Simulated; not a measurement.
# SiC (P6_3mc) under uniaxial strain along c

Aim: how do the optical modes of SiC (P6_3mc) shift and split under this strain?

Method: DFT LDA, scalar-relativistic, plane waves, PAW; PAW set soft_1.

## 1. The starting structure

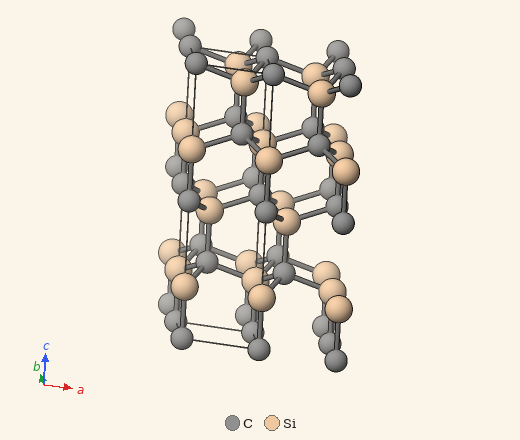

The cell as given, slightly off an axis (carbon grey, silicon light orange). 2×2×1 cells are drawn. Bonds to atoms that aren't drawn are left out. Some periodic images of atoms are drawn too.

As a file:

```cif
data_structure
_symmetry_space_group_name_H-M 'P6_3mc'
_symmetry_Int_Tables_number 186
_cell_length_a 3.0757
_cell_length_b 3.0757
_cell_length_c 10.0706
_cell_angle_alpha 90.000
_cell_angle_beta 90.000
_cell_angle_gamma 120.000
_cell_volume 82.50
loop_
_atom_site_label
_atom_site_type_symbol
_atom_site_symmetry_multiplicity
_atom_site_Wyckoff_symbol
_atom_site_fract_x
_atom_site_fract_y
_atom_site_fract_z
_atom_site_occupancy
C1 C 2 b 0.66667 0.33333 0.74980 1
C2 C 2 a 0.00000 0.00000 0.50046 1
Si1 Si 2 b 0.66667 0.33333 0.93784 1
Si2 Si 2 a 0.00000 0.00000 0.68789 1
```

## 2. Bringing the structure to rest

Harmonic phonons are second derivatives at a point where the forces vanish, and they are wanted at zero stress, so atoms and cell are relaxed first.

Input file input.yaml:

```yaml
crystal:
  lattice:
    - [3.0756941497, 0.0, 0.0]
    - [-1.5378470748, 2.6636292679, 0.0]
    - [0.0, 0.0, 10.07064648]
  atoms:
    - { symbol: C, position: [0.66666667, 0.33333333, 0.74980259] }
    - { symbol: C, position: [0.33333333, 0.66666667, 0.24980259] }
    - { symbol: C, position: [0.0, 0.0, 0.50046005] }
    - { symbol: C, position: [0.0, 0.0, 0.00046005] }
    - { symbol: Si, position: [0.66666667, 0.33333333, 0.93784198] }
    - { symbol: Si, position: [0.33333333, 0.66666667, 0.43784198] }
    - { symbol: Si, position: [0.0, 0.0, 0.68789438] }
    - { symbol: Si, position: [0.0, 0.0, 0.18789438] }
kpoints:
  mp_grid: { grid: [9, 9, 4] }
hamiltonian:
  xc: lda
  pseudopotentials: { kind: paw, paw: { folder: soft_1 }, xc_functional: pbe }
scf:
  occupations: { method: gaussian, width: 0.02 }
output:
  forces: true
  stress: true
  eigenvalues: true
  write_density: true
  write_potential: true
  elf: true
  volumetric_format: npy
relax:
  adjacent_minimum: "off"
  f_tol: 0.005
  max_steps: 80
  cell: { stress_tol: 0.05 }
```

Run with:

```console
$ dft run input.yaml --threads 8 --pin off --max-ram 16384MiB --backend cpu --events-out ev --progress --plain --runs-dir out
```

Numbers of over 12 decimals in the logs are rounded to 6 here.

Output:

```text
Engine: dft, aarch64-unknown-linux-gnu
Pseudopotentials: kind: paw
Pseudopotential: C, paw, valence charge 4, recommended cutoff 420 eV (normal), soft_1/C.paw
Pseudopotential: Si, paw, valence charge 4, recommended cutoff 420 eV (normal), soft_1/Si.paw
Functional definition: SPW92
  exchange = slater_x
  correlation = pw_c
Crystal: 8 atoms, lattice volume = 82.504 Å³
Basis set: ecut = 420 eV, 1605 PW (Γ)
Bands: 24, of which v1, the nominal top of the filled ones, is band 16 counted from 1 (15 counted from 0)
Symmetry: 12 space group operations
Space group: P63mc (ITA 186), of the structure as read, at distance tolerance 4.4e-5 Å
k-points: 36 of 324 (time reversal used)
Non-local potential: C, projectors of the file, l = 0: 2, l = 1: 2, l = 2: 1
Non-local potential: Si, projectors of the file, l = 0: 2, l = 1: 2, l = 2: 1
PAW form: soft (Blöchl's): semilocal exchange-correlation on the pseudo side does not see the compensation charge
PAW frozen core: C, regenerated for the run's functional, and the local potential with it (the file was generated under x = pbe(κ = 0.804, μ = 0.219515), c = pbe(β = 0.066725))
PAW frozen core: Si, regenerated for the run's functional, and the local potential with it (the file was generated under x = pbe(κ = 0.804, μ = 0.219515), c = pbe(β = 0.066725))
PAW one-centre angular grid: C, 110 points (default); XC on 64 Gauss nodes
PAW one-centre angular grid: Si, 110 points (default); XC on 64 Gauss nodes
Initial density: superposition of atomic densities (chi_scale 0.1, normalization cell, long waves kept (reshape's long-wave potential 0.00 eV rms))
Initial wavefunctions: pseudopotential atomic-orbital guess
Functional: x = slater, c = lda
SCF iter   1: F=—  HF=-3415.000507 eV  |F-HF|=—  |Δ(HF+E_count)|=         —  Δρ=1.38e-1  dr2=1.91e1  ethr=3.10e-3  ⟨swp⟩=6.5  Hψ=4900  notcnv=0
preconditioner: auto → none  [insulator: Δε(μ)=4.153 eV  Ē_g=12.756 eV  σ=0.020 eV  W_gap=1.00  n_scr=6 (ndim 8)  ℏωp=23.1 eV  f_vac=0.000  D(μ)=0.00/eV (n_scr^D=0)  ε∞_Penn≈4.3]
SCF iter   2: F=—  HF=-3408.975567 eV  |F-HF|=—  |Δ(HF+E_count)|=    6.02e0  Δρ=3.32e-2  dr2=6.24e-1  ethr=3.10e-3  ⟨swp⟩=4.2  Hψ=2271  notcnv=0  defer=108
SCF iter   3: F=—  HF=-3408.823748 eV  |F-HF|=—  |Δ(HF+E_count)|=   1.52e-1  Δρ=1.17e-2  dr2=5.78e-2  ethr=1.95e-3  ⟨swp⟩=2.7  Hψ=1442  notcnv=0  defer=107
SCF iter   4: F=—  HF=-3408.814267 eV  |F-HF|=—  |Δ(HF+E_count)|=   9.48e-3  Δρ=1.13e-3  dr2=3.14e-3  ethr=1.81e-4  ⟨swp⟩=3.0  Hψ=1428  notcnv=0  defer=107
SCF iter   5: F=—  HF=-3408.813480 eV  |F-HF|=—  |Δ(HF+E_count)|=   7.87e-4  Δρ=3.47e-4  dr2=1.44e-4  ethr=9.82e-6  ⟨swp⟩=2.1  Hψ=1338  notcnv=0  defer=107
SCF iter   6: F=—  HF=-3408.813463 eV  |F-HF|=—  |Δ(HF+E_count)|=   1.69e-5  Δρ=8.55e-5  dr2=5.15e-6  ethr=4.50e-7  ⟨swp⟩=2.0  Hψ=1179  notcnv=0  defer=107
SCF iter   7: F=—  HF=-3408.813462 eV  |F-HF|=—  |Δ(HF+E_count)|=   1.42e-6  Δρ=1.99e-5  dr2=1.79e-7  ethr=1.61e-8  ⟨swp⟩=2.3  Hψ=1308  notcnv=0  defer=107
SCF iter   8: F=-3408.813462 eV  HF=-3408.813462 eV  |F-HF|=2.09e-10  |Δ(HF+E_count)|=   1.26e-8  Δρ=2.76e-6  dr2=3.34e-9  ethr=3.13e-10  ⟨swp⟩=17.4  Hψ=7196  notcnv=0
SCF 1 converged in 8 iterations: F = -3408.813462 eV  dr2 = 3.34e-9
  greatest PAW one-centre occupation: 0.640 electrons in one spin orbital (limit 2), on the C atom at site 1 (counted from 0), in its partial waves of l = 0
relax step   1: F+E_penalty+E_count = -3408.81346203 eV  Δ(F+E_penalty+E_count) = +0.000e0 eV  max|allowed force component| = 3.898e-3 eV/Å  Δτ_max = 0.0000 Å  P = -3.798 GPa  Ω = 82.504 Å³  (8 SCF iters, dr2 threshold 1.00e-7 eV, accepted)
Crystal: 8 atoms, lattice volume = 81.753 Å³
Basis set: ecut = 420 eV, 1593 PW (Γ)
Initial density: handed on by an earlier stage of this run
Initial wavefunctions: those handed on with the density
iter 1 solved again at ethr=1.96e-5 eV; its pass at ethr=3.10e-3 eV (dr2=6.28e-3 eV) is discarded
SCF iter   1: F=—  HF=-3408.829371 eV  |F-HF|=—  |Δ(HF+E_count)|=         —  Δρ=2.32e-3  dr2=5.47e-3  ethr=1.96e-5  ⟨swp⟩=2.4  Hψ=4714  notcnv=0
preconditioner: auto → none  [insulator: Δε(μ)=2.322 eV  Ē_g=11.936 eV  σ=0.020 eV  W_gap=1.00  n_scr=6 (ndim 8)  ℏωp=23.2 eV  f_vac=0.000  D(μ)=0.00/eV (n_scr^D=0)  ε∞_Penn≈4.8]
SCF iter   2: F=—  HF=-3408.827557 eV  |F-HF|=—  |Δ(HF+E_count)|=   1.81e-3  Δρ=3.68e-4  dr2=1.26e-4  ethr=1.71e-5  ⟨swp⟩=2.4  Hψ=1604  notcnv=0
SCF iter   3: F=—  HF=-3408.827511 eV  |F-HF|=—  |Δ(HF+E_count)|=   4.68e-5  Δρ=1.15e-4  dr2=8.07e-6  ethr=3.93e-7  ⟨swp⟩=2.7  Hψ=1460  notcnv=0
iter 4 did not close the SCF: its close was put off for the readings that it lacked (scf_convergence_deferred on its scf_iter line)
SCF iter   4: F=-3408.827507 eV  HF=-3408.827507 eV  |F-HF|=2.50e-7  |Δ(HF+E_count)|=   3.80e-6  Δρ=1.49e-5  dr2=3.19e-7  ethr=2.52e-8  ⟨swp⟩=2.1  Hψ=1448  notcnv=0
iter 5 did not close the SCF: its close was put off for the readings that it lacked (scf_convergence_deferred on its scf_iter line)
SCF iter   5: F=-3408.827507 eV  HF=-3408.827507 eV  |F-HF|=5.46e-8  |Δ(HF+E_count)|=   6.54e-8  Δρ=5.34e-6  dr2=6.54e-8  ethr=9.98e-10  ⟨swp⟩=2.1  Hψ=1238  notcnv=0
SCF iter   6: F=-3408.827507 eV  HF=-3408.827507 eV  |F-HF|=6.36e-10  |Δ(HF+E_count)|=   1.68e-8  Δρ=1.55e-6  dr2=1.42e-9  ethr=2.04e-10  ⟨swp⟩=6.9  Hψ=5112  notcnv=0
SCF 2 converged in 6 iterations: F = -3408.827507 eV  dr2 = 1.42e-9
  greatest PAW one-centre occupation: 0.641 electrons in one spin orbital (limit 2), on the C atom at site 1 (counted from 0), in its partial waves of l = 0
relax step   2: F+E_penalty+E_count = -3408.82750678 eV  Δ(F+E_penalty+E_count) = -1.404e-2 eV  max|allowed force component| = 7.344e-4 eV/Å  Δτ_max = 0.0001 Å  P = -1.770 GPa  Ω = 81.753 Å³  energy of the carried Pulay correction = +9.509e-4 eV  (6 SCF iters, dr2 threshold 8.00e-7 eV, accepted)
Crystal: 8 atoms, lattice volume = 81.107 Å³
Basis set: ecut = 420 eV, 1569 PW (Γ)
iter 1 solved again at ethr=1.48e-5 eV; its pass at ethr=3.10e-3 eV (dr2=4.73e-3 eV) is discarded
SCF iter   1: F=—  HF=-3408.833242 eV  |F-HF|=—  |Δ(HF+E_count)|=         —  Δρ=2.03e-3  dr2=4.12e-3  ethr=1.48e-5  ⟨swp⟩=2.5  Hψ=4696  notcnv=0
preconditioner: auto → none  [insulator: Δε(μ)=2.322 eV  Ē_g=11.992 eV  σ=0.020 eV  W_gap=1.00  n_scr=6 (ndim 8)  ℏωp=23.3 eV  f_vac=0.000  D(μ)=0.00/eV (n_scr^D=0)  ε∞_Penn≈4.8]
SCF iter   2: F=—  HF=-3408.831867 eV  |F-HF|=—  |Δ(HF+E_count)|=   1.37e-3  Δρ=3.22e-4  dr2=9.59e-5  ethr=1.29e-5  ⟨swp⟩=2.2  Hψ=1536  notcnv=0
SCF iter   3: F=—  HF=-3408.831832 eV  |F-HF|=—  |Δ(HF+E_count)|=   3.52e-5  Δρ=1.00e-4  dr2=6.01e-6  ethr=3.00e-7  ⟨swp⟩=2.7  Hψ=1443  notcnv=0
iter 4 did not close the SCF: its close was put off for the readings that it lacked (scf_convergence_deferred on its scf_iter line)
SCF iter   4: F=-3408.831829 eV  HF=-3408.831829 eV  |F-HF|=1.97e-7  |Δ(HF+E_count)|=   2.88e-6  Δρ=1.31e-5  dr2=2.50e-7  ethr=1.88e-8  ⟨swp⟩=2.1  Hψ=1449  notcnv=0
iter 5 did not close the SCF: its close was put off for the readings that it lacked (scf_convergence_deferred on its scf_iter line)
SCF iter   5: F=-3408.831829 eV  HF=-3408.831829 eV  |F-HF|=4.13e-8  |Δ(HF+E_count)|=   5.25e-8  Δρ=4.68e-6  dr2=4.96e-8  ethr=7.82e-10  ⟨swp⟩=2.1  Hψ=1246  notcnv=0
SCF iter   6: F=-3408.831829 eV  HF=-3408.831829 eV  |F-HF|=4.77e-10  |Δ(HF+E_count)|=   1.27e-8  Δρ=1.36e-6  dr2=1.07e-9  ethr=1.55e-10  ⟨swp⟩=7.0  Hψ=5168  notcnv=0
SCF 3 converged in 6 iterations: F = -3408.831829 eV  dr2 = 1.07e-9
  greatest PAW one-centre occupation: 0.642 electrons in one spin orbital (limit 2), on the C atom at site 1 (counted from 0), in its partial waves of l = 0
relax step   3: F+E_penalty+E_count = -3408.83182895 eV  Δ(F+E_penalty+E_count) = -4.322e-3 eV  max|allowed force component| = 1.246e-3 eV/Å  Δτ_max = 0.0001 Å  P = +0.044 GPa  Ω = 81.107 Å³  energy of the carried Pulay correction = +1.774e-3 eV  (6 SCF iters, dr2 threshold 8.00e-7 eV, accepted)
[...]
relax step   4: F+E_penalty+E_count = -3408.83181188 eV  Δ(F+E_penalty+E_count) = +1.707e-5 eV  max|allowed force component| = 3.649e-4 eV/Å  Δτ_max = 0.0001 Å  P = -0.000 GPa  Ω = 81.123 Å³  energy of the carried Pulay correction = +1.755e-3 eV  (6 SCF iters, accepted)
Initial wavefunctions: pseudopotential atomic-orbital guess (no wavefunctions were taken with the density)
iter 1 solved again at ethr=5.98e-8 eV; its pass at ethr=3.10e-3 eV (dr2=1.91e-5 eV) is discarded
SCF iter   1: F=—  HF=-3408.830101 eV  |F-HF|=—  |Δ(HF+E_count)|=         —  Δρ=5.32e-5  dr2=2.88e-7  ethr=5.98e-8  ⟨swp⟩=4.2  Hψ=8190  notcnv=0
preconditioner: auto → none  [insulator: Δε(μ)=2.297 eV  Ē_g=11.979 eV  σ=0.020 eV  W_gap=1.00  n_scr=6 (ndim 8)  ℏωp=23.3 eV  f_vac=0.000  D(μ)=0.00/eV (n_scr^D=0)  ε∞_Penn≈4.8]
SCF iter   2: F=—  HF=-3408.830101 eV  |F-HF|=—  |Δ(HF+E_count)|=   1.19e-7  Δρ=2.62e-5  dr2=6.09e-8  ethr=9.00e-10  ⟨swp⟩=2.2  Hψ=1345  notcnv=0
SCF iter   3: F=—  HF=-3408.830101 eV  |F-HF|=—  |Δ(HF+E_count)|=   8.65e-8  Δρ=2.79e-6  dr2=1.55e-9  ethr=1.90e-10  ⟨swp⟩=1.3  Hψ=1022  notcnv=0
iter 4 did not close the SCF: its close was put off for the readings that it lacked (scf_convergence_deferred on its scf_iter line)
SCF iter   4: F=-3408.830101 eV  HF=-3408.830101 eV  |F-HF|=1.00e-11  |Δ(HF+E_count)|=  7.07e-10  Δρ=2.79e-7  dr2=2.69e-11  ethr=4.84e-12  ⟨swp⟩=2.0  Hψ=1399  notcnv=0
iter 5 did not close the SCF: its close was put off for the readings that it lacked (scf_convergence_deferred on its scf_iter line)
SCF iter   5: F=-3408.830101 eV  HF=-3408.830101 eV  |F-HF|=3.64e-12  |Δ(HF+E_count)|=  9.09e-13  Δρ=5.89e-8  dr2=5.04e-12  ethr=1.00e-12  ⟨swp⟩=1.0  Hψ=864  notcnv=0
iter 6 did not close the SCF: its close was put off for the readings that it lacked (scf_convergence_deferred on its scf_iter line)
SCF iter   6: F=-3408.830101 eV  HF=-3408.830101 eV  |F-HF|=4.55e-13  |Δ(HF+E_count)|=  1.36e-12  Δρ=1.43e-8  dr2=4.14e-13  ethr=1.00e-12  ⟨swp⟩=1.0  Hψ=864  notcnv=0
iter 7 did not close the SCF: its close was put off for the readings that it lacked (scf_convergence_deferred on its scf_iter line)
SCF iter   7: F=-3408.830101 eV  HF=-3408.830101 eV  |F-HF|=1.82e-12  |Δ(HF+E_count)|=  1.36e-12  Δρ=4.64e-9  dr2=1.47e-14  ethr=1.00e-12  ⟨swp⟩=1.0  Hψ=864  notcnv=0
SCF iter   8: F=-3408.830101 eV  HF=-3408.830101 eV  |F-HF|=9.09e-13  |Δ(HF+E_count)|=  1.36e-12  Δρ=2.65e-9  dr2=7.64e-15  ethr=1.00e-12  ⟨swp⟩=3.6  Hψ=3021  notcnv=0
SCF 5 converged in 8 iterations: F = -3408.830101 eV  dr2 = 7.64e-15
relax step   5: F+E_penalty+E_count = -3408.83010118 eV  Δ(F+E_penalty+E_count) = +1.711e-3 eV  max|allowed force component| = 3.763e-4 eV/Å  Δτ_max = 0.0000 Å  P = -0.035 GPa  Ω = 81.123 Å³  stress off target by 4.16e-2 GPa  SCF on the basis re-selected at this cell (its energy is not comparable with the rows above)  (8 SCF iters)
basis re-selected at this cell: Δ(F+E_penalty+E_count) = +1.711e-3 eV, ΔP = -0.034 GPa vs the last step (what re-selecting the basis moved, of the pressure what is left beyond the Pulay correction that the steps carried, after the strain that the cell walked since its last selection, with what the two solves' SCF thresholds leave and, on support functions, any second-order correction that the steps lacked; it is no m [...]
SCF converged after 8 iterations
Free energy (F): -3408.830101 eV
Harris-Foulkes:  -3408.830101 eV  (|F-HF|=9.09e-13)
Internal energy: -3408.830101 eV  (E = F + TS)
E sigma→0 (E₀):  -3408.830101 eV
Fermi energy:    10.715026 eV
--- Per-component energies (eV) ---
  E_band       = 114.540649
  E_kinetic    = 537.343783
  E_local      = -384.982218  (includes V_loc(G=0)·N_el)
  E_nonlocal   = 189.537355
  E_hartree    = 126.162467
  E_xc         = -420.918304
  E_vxc        = -436.602206  (∫ρ·V_xc dr)
  E_paw        = -2310.611639  (= ΣΔE_a)
  E_vpaw       = -43.081189  (= ΣTr[D̂ρ^β])
  E_aug_tail   = 0.000190  (compensation charges beyond the density's cutoff)
  E_ewald      = -1145.950388
  E_core_change = 0.588653  (= ΣΔE_core)
  E_smearing   = -0.000000  (= −TS)
  E_closure    = 0.000000  (closes the sum)
  Σ components = -3408.830101   (vs F -3408.830101, Δ=0.00e0)
--- Forces (eV/Å), atoms counted from 1 ---
  atom   1  C      0.00000000     0.00000000     0.00005556
  atom   2  C     -0.00000000    -0.00000000     0.00005556
  atom   3  C      0.00000000     0.00000000     0.00026570
  atom   4  C      0.00000000    -0.00000000     0.00026570
  atom   5  Si    -0.00000000     0.00000000    -0.00037982
  atom   6  Si     0.00000000    -0.00000000    -0.00037982
  atom   7  Si     0.00000000    -0.00000000     0.00004441
  atom   8  Si     0.00000000     0.00000000     0.00004441
  max |Σ_I F_I| component: 2.83e-5 eV/Å
--- Stress (GPa, compression-positive) ---
       -0.041552      -0.000000      -0.000000
       -0.000000      -0.041552      -0.000000
       -0.000000      -0.000000      -0.020693
  P = ⅓ Tr σ = -0.0346 GPa (-0.346 kbar)
--- Band table (eV; the first three rows and the last of 36) ---
  k-point 0: bands = [... 12 lower, 8.9778, 9.5147, 9.5666, 9.5666, 14.7759, 15.3459, 15.9855, 16.0954, ... 4 higher]
  k-point 1: bands = [... 12 lower, 9.1495, 9.1495, 9.5106, 9.5106, 14.8288, 15.1993, 16.1722, 16.3510, ... 4 higher]
  k-point 2: bands = [... 12 lower, 9.3584, 9.3584, 9.3584, 9.3584, 14.9805, 14.9805, 16.4636, 16.4636, ... 4 higher]
  k-point 35: bands = [... 12 lower, 6.7843, 6.7843, 7.0798, 7.0798, 12.7274, 12.7274, 16.2398, 16.2398, ... 4 higher]
--- Relaxed structure (4 steps of the walk, 4 accepted, 1 SCFs on fresh bases) ---
  F+E_penalty+E_count = -3408.83010118 eV   max|allowed force component| = 3.763e-4 eV/Å   (the final SCF, on the basis selected at the relaxed cell)
  cell:  # Å, volume = 81.1228 Å³
    - [3.058696, -2.8707947014996924e-11, -1.7311713512539686e-18]
    - [-1.529348, 2.648909, 9.652853201837665e-19]
    - [-5.668318703441133e-18, 3.7694430180374137e-19, 10.012429]
  atoms:
    - { symbol: C, position: [0.666667, 0.333333, 0.749806] }
    - { symbol: C, position: [0.333333, 0.666667, 0.249806] }
    - { symbol: C, position: [0, 0, 0.500446] }
    - { symbol: C, position: [0, 0, 0.000445853] }
    - { symbol: Si, position: [0.666667, 0.333333, 0.937845] }
    - { symbol: Si, position: [0.333333, 0.666667, 0.437845] }
    - { symbol: Si, position: [0, 0, 0.687903] }
    - { symbol: Si, position: [0, 0, 0.187903] }
```

Elapsed: 6.2 s, on 8 threads of Arm Neoverse V1, shared host; peak memory 0.43 GiB; 45 s of CPU time.

Relaxation path:

```
step  energy less that of the first step (eV)  largest force component (eV/Å)  pressure (GPa)  volume (Å³)
   1                                   0.0000                          0.0039           -3.80        82.50
   2                                  -0.0140                          0.0007           -1.77        81.75
   3                                  -0.0184                          0.0012            0.04        81.11
   4                                  -0.0183                          0.0004            0.00        81.12
  5*                                  -0.0166                          0.0004           -0.03        81.12
```

Relaxation steps marked * repeat the geometry before them on a plane-wave basis chosen anew for their cell, so energy and pressure can jump there.

The run keeps the 12 symmetry operations that it works with, so distortions that break them were not tested.

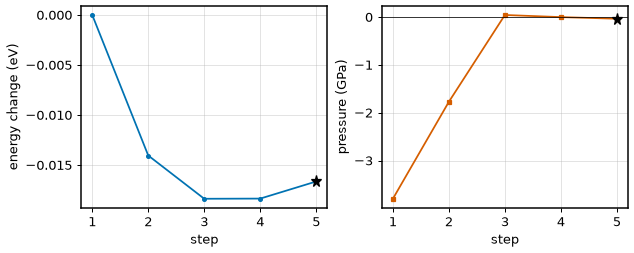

Energy and pressure along the relaxation. Stars mark steps on a basis chosen anew.

```
conventional cell, symmetrised  before   after  change
                         a (Å)   3.076   3.059  -0.6 %
                         b (Å)   3.076   3.059  -0.6 %
                         c (Å)  10.071  10.012  -0.6 %
              volume (Å³/atom)   10.31   10.14  -1.7 %
```

Final coordinates:

```cif
data_structure
_symmetry_space_group_name_H-M 'P 1'
_symmetry_Int_Tables_number 1
_cell_length_a 3.0587
_cell_length_b 3.0587
_cell_length_c 10.0124
_cell_angle_alpha 90.000
_cell_angle_beta 90.000
_cell_angle_gamma 120.000
_cell_volume 81.12
loop_
_atom_site_label
_atom_site_type_symbol
_atom_site_fract_x
_atom_site_fract_y
_atom_site_fract_z
_atom_site_occupancy
C1 C 0.66667 0.33333 0.74981 1
C2 C 0.33333 0.66667 0.24981 1
C3 C 0.00000 0.00000 0.50045 1
C4 C 0.00000 0.00000 0.00045 1
Si5 Si 0.66667 0.33333 0.93784 1
Si6 Si 0.33333 0.66667 0.43784 1
Si7 Si 0.00000 0.00000 0.68790 1
Si8 Si 0.00000 0.00000 0.18790 1
```

This step gave:

| Item | Value |
| --- | --- |
| pressure | -0.03460 GPa |
| gap on the k-mesh | 2.297 eV |
| volume per atom | 10.14 Å³ |

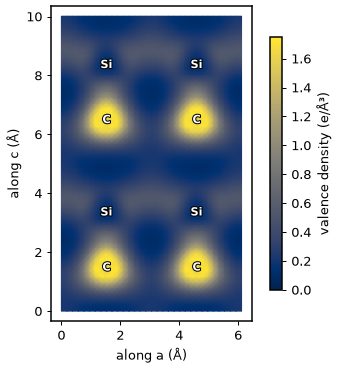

Valence density in the ac plane at fractional y = 0.000, with atoms of C and Si within 0.2 Å of it. It is the smooth field of the valence electrons, not physical close to the nuclei. The map starts off the cell's origin, so that atoms lie inside it.

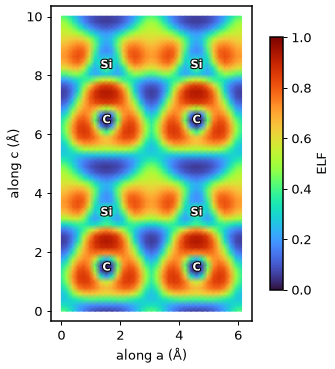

ELF in the ac plane at fractional y = 0.000, with atoms of C and Si within 0.2 Å of it. It is the smooth field of the valence electrons, not physical close to the nuclei. The map starts off the cell's origin, so that atoms lie inside it.

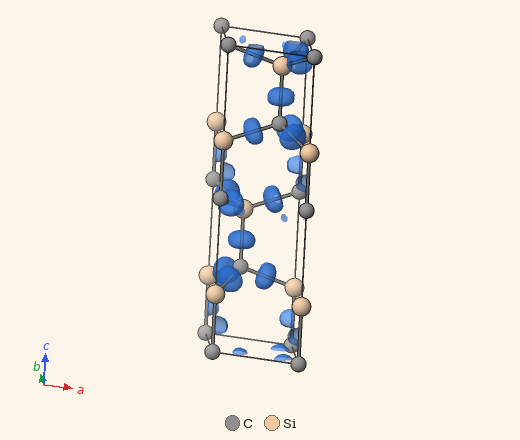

Surface of ELF = 0.85. Bonds to atoms that aren't drawn are left out.

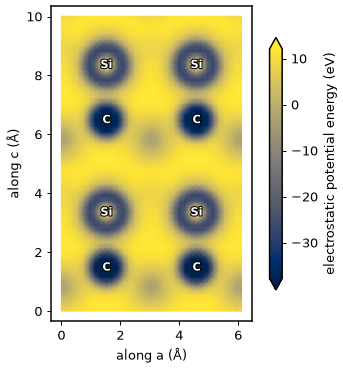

Electrostatic potential energy in the ac plane at fractional y = 0.000, with atoms of C and Si within 0.2 Å of it. With pseudopotentials it is smooth inside the atoms' cores, unlike the true potential. The map starts off the cell's origin, so that atoms lie inside it.

In this step the volume went from 10.31 to 10.14 Å³/atom.

(Continued in part 2 of 3.)

[Logs are printed without paths, hosts, clocks, repeated set-up lines and the standing remarks that a program may print on its own settings, such as how far it seeks lower states.]

[Hosts, paths, dates, database ids (printed as entryN), source tags and the programs' standing remarks are cut or masked in the printed files.]
